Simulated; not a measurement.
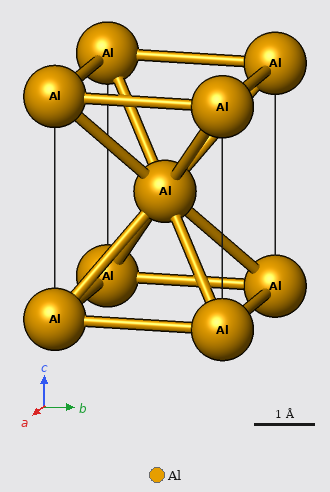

Fig. 1: The structure as given in the input (ball-and-stick view of the reduced cell, seen slightly off an axis).

**Single-point calculation of Al**

System: Al (C2/m, 2 atoms in the cell).
Method: DFT, PBE, dispersion d3bjatm, plane waves, PAW, no spin polarisation.

The structure derives from a Materials Project entry.

**The input**
```yaml
crystal:
  lattice:
    - [3.8926812055, 0.0, 0.0137613001]
    - [0.0, 3.8927055297, 0.0]
    - [-1.9388675453, 0.0, 2.1205852368]
  atoms:
    - { symbol: Al, position: [0.0, 0.0, 0.0] }
    - { symbol: Al, position: [0.5, 0.5, 0.0] }
basis:
  ecutwfc: 420
kpoints:
  mp_grid: { grid: [9, 9, 16] }
hamiltonian:
  xc: pbe
  dispersion: d3bjatm
scf:
  occupations: { method: gaussian, width: 0.1 }
output:
  forces: true
  eigenvalues: true
  stress: true
```

Machine: 4 threads of Intel Xeon @ 2.50GHz (Skylake/Cascade Lake), 32 GiB of memory available, shared host.

Launched with:
```bash
dft run input.yaml --threads 4 --pin off --max-ram 8192MiB --backend cpu --events-out ev --progress --plain --runs-dir out
```

**What the program printed**
```
Engine: dft, x86_64-unknown-linux-gnu
Pseudopotentials: kind: paw
Pseudopotential: Al, paw, valence charge 3, recommended cutoff 420 eV (normal), Al.paw
Functional definition: PBE
  parameter kappa = 0.804
  parameter beta = 0.06672455060314922
  exchange = pbe_x(kappa = kappa, mu = beta*pi^2/3)
  correlation = pbe_c(beta = beta)
Crystal: 2 atoms, lattice volume = 32.237 Å³
Basis set: ecut = 420 eV, 629 PW (Γ), exchange–correlation on 54×54×40 points (8 copies of the dense FFT grid, shifted against one another)
Bands: 7, of which v1, the nominal top of the filled ones, is band 3 counted from 1 (2 counted from 0)
Symmetry: 8 space group operations
Space group: C2/m (ITA 12), of the structure as read, at distance tolerance 3.2e-5 Å
k-points: 365 of 1296
Non-local potential: Al, projectors of the file, l = 0: 2, l = 1: 2, l = 2: 1
PAW form: soft (Blöchl's): semilocal exchange-correlation on the pseudo side does not see the compensation charge
PAW one-centre angular grid: Al, 110 points (default); XC on 64 Gauss nodes
Initial density: superposition of atomic densities (neutral atoms: chi_scale 0, normalization atom), corrected by the library's trained network
Initial wavefunctions: pseudopotential atomic-orbital guess
Functional: x = pbe(κ = 0.804, μ = 0.2195149727645171), c = pbe(β = 0.06672455060314922)
SCF iter   1: F=—  HF=-1075.635968 eV  |F-HF|=—  |Δ(HF+E_count)|=         —  Δρ=4.83e-4  dr2=2.37e-5  ethr=1.77e-3  ⟨swp⟩=5.1  Hψ=20088  notcnv=0
preconditioner: auto → none  [metal: Δε(μ)=0.005 eV  Ē_g=9.092 eV  σ=0.100 eV  W_gap=0.03  n_scr=2 (ndim 8)  ℏωp=16.0 eV  f_vac=0.000  D(μ)=0.52/eV (n_scr^D=2)  sad-step TF]
SCF iter   2: F=—  HF=-1075.636064 eV  |F-HF|=—  |Δ(HF+E_count)|=   9.56e-5  Δρ=2.73e-4  dr2=8.26e-6  ethr=3.95e-7  ⟨swp⟩=2.0  Hψ=6040  notcnv=0
iter 3 did not close the SCF: its close was put off for the readings that it lacked (scf_convergence_deferred on its scf_iter line)
SCF iter   3: F=-1075.636085 eV  HF=-1075.636085 eV  |F-HF|=5.53e-10  |Δ(HF+E_count)|=   2.07e-5  Δρ=1.64e-5  dr2=6.29e-8  ethr=1.38e-7  ⟨swp⟩=2.0  Hψ=3565  notcnv=0
iter 4 did not close the SCF: its close was put off for the readings that it lacked (scf_convergence_deferred on its scf_iter line)
SCF iter   4: F=-1075.636085 eV  HF=-1075.636085 eV  |F-HF|=2.88e-9  |Δ(HF+E_count)|=   1.87e-9  Δρ=4.59e-6  dr2=3.93e-9  ethr=1.05e-9  ⟨swp⟩=1.9  Hψ=3349  notcnv=0
iter 5 did not close the SCF: its close was put off for the readings that it lacked (scf_convergence_deferred on its scf_iter line)
SCF iter   5: F=-1075.636085 eV  HF=-1075.636085 eV  |F-HF|=9.32e-12  |Δ(HF+E_count)|=   3.18e-9  Δρ=2.56e-7  dr2=2.07e-11  ethr=6.56e-11  ⟨swp⟩=2.0  Hψ=3571  notcnv=0
SCF iter   6: F=-1075.636085 eV  HF=-1075.636085 eV  |F-HF|=4.55e-13  |Δ(HF+E_count)|=  7.28e-12  Δρ=4.50e-8  dr2=6.57e-13  ethr=1.00e-12  ⟨swp⟩=1.5  Hψ=7168  notcnv=0
SCF 1 converged in 6 iterations: F = -1075.636085 eV  dr2 = 6.57e-13
  greatest PAW one-centre occupation: 0.450 electrons in one spin orbital (limit 2), on the Al atom at site 1 (counted from 0), in its partial waves of l = 0
```

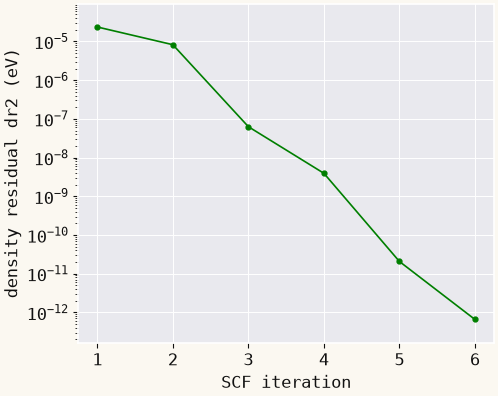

Fig. 2: Convergence of the self-consistent field: density residual dr2 against the SCF iteration. The residual falls at every step.

```
SCF converged after 6 iterations
Free energy (F): -1075.636085 eV
Harris-Foulkes:  -1075.636085 eV  (|F-HF|=4.55e-13)
Internal energy: -1075.633498 eV  (E = F + TS)
E sigma→0 (E₀):  -1075.634791 eV
Entropy (-TS):   -0.002586 eV (-1.293 meV/atom)
Fermi energy:    8.196381 eV
--- Per-component energies (eV) ---
  E_band       = 22.208912
  E_kinetic    = 46.238832
  E_local      = 20.446504  (includes V_loc(G=0)·N_el)
  E_nonlocal   = 20.835540
  E_hartree    = 0.210723
  E_xc         = -79.780029
  E_vxc        = -58.320788  (∫ρ·V_xc dr)
  E_paw        = -934.779484  (= ΣΔE_a)
  E_vpaw       = -7.412617  (= ΣTr[D̂ρ^β])
  E_aug_tail   = -0.000004  (compensation charges beyond the density's cutoff)
  E_ewald      = -148.151034
  E_disp       = -0.654545  (pairwise vdW)
  E_smearing   = -0.002586  (= −TS)
  E_closure    = 0.000000  (closes the sum)
  Σ components = -1075.636085   (vs F -1075.636085, Δ=0.00e0)
--- Forces (eV/Å), atoms counted from 1 ---
  atom   1  Al     0.00000000     0.00000000     0.00000000
  atom   2  Al     0.00000000     0.00000000     0.00000000
  max |Σ_I F_I| component: 0.00e0 eV/Å
--- Stress (GPa, compression-positive) ---
        0.358954       0.000000       0.017778
        0.000000       0.777892       0.000000
        0.017778       0.000000      -3.226078
  P = ⅓ Tr σ = -0.6964 GPa (-6.964 kbar)
--- Band table (eV; the first three rows and the last of 365) ---
  k-point 0: bands = ["-3.0995", "5.6681", "7.2008", "13.0766", "13.1689", "13.7696", "16.9323"]
  k-point 1: bands = ["-2.9718", "5.7840", "7.3217", "11.3729", "12.9856", "15.1236", "17.8872"]
  k-point 2: bands = ["-2.5894", "6.1321", "7.6776", "9.8550", "11.6900", "17.3431", "18.3603"]
  k-point 364: bands = ["1.4959", "2.5389", "5.3418", "6.3612", "15.1560", "16.0830", "18.5826"]
```

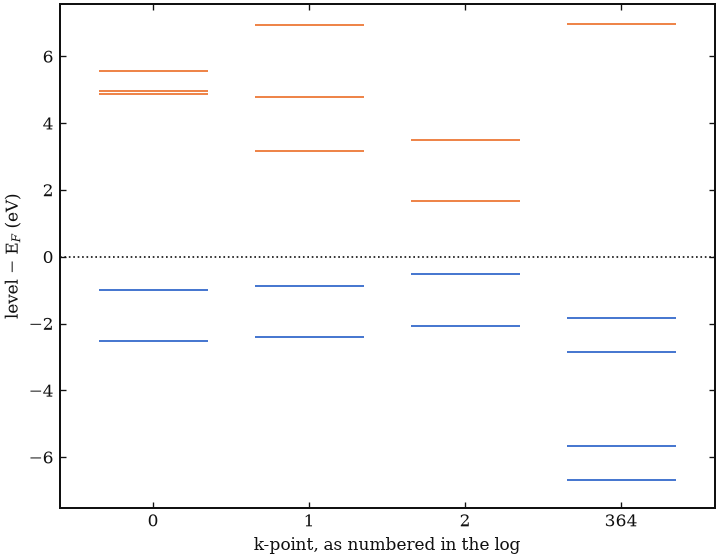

Fig. 3: Kohn–Sham levels near the Fermi level (dotted) at the few k-points that the log prints; levels within 0.02 eV of each other stand side by side. The system is metallic on the full mesh.

**Results in brief**

- outcome: converged
- space group (tolerance 0.01 Å): C2/m (12)
- electrons treated: 6
- free energy: −1075.6361 eV
- Fermi energy: 8.196 eV
- gap on the k-point mesh: none (metallic)
- pressure: −0.70 GPa
- largest force (length of the vector): under 0.001 eV/Å
- wall time: 1.6 s (CPU time 5.4 s)
- peak memory: 0.44 GiB

**Remarks**

Settings chosen away from the usual ones: hamiltonian.dispersion set to d3bjatm.
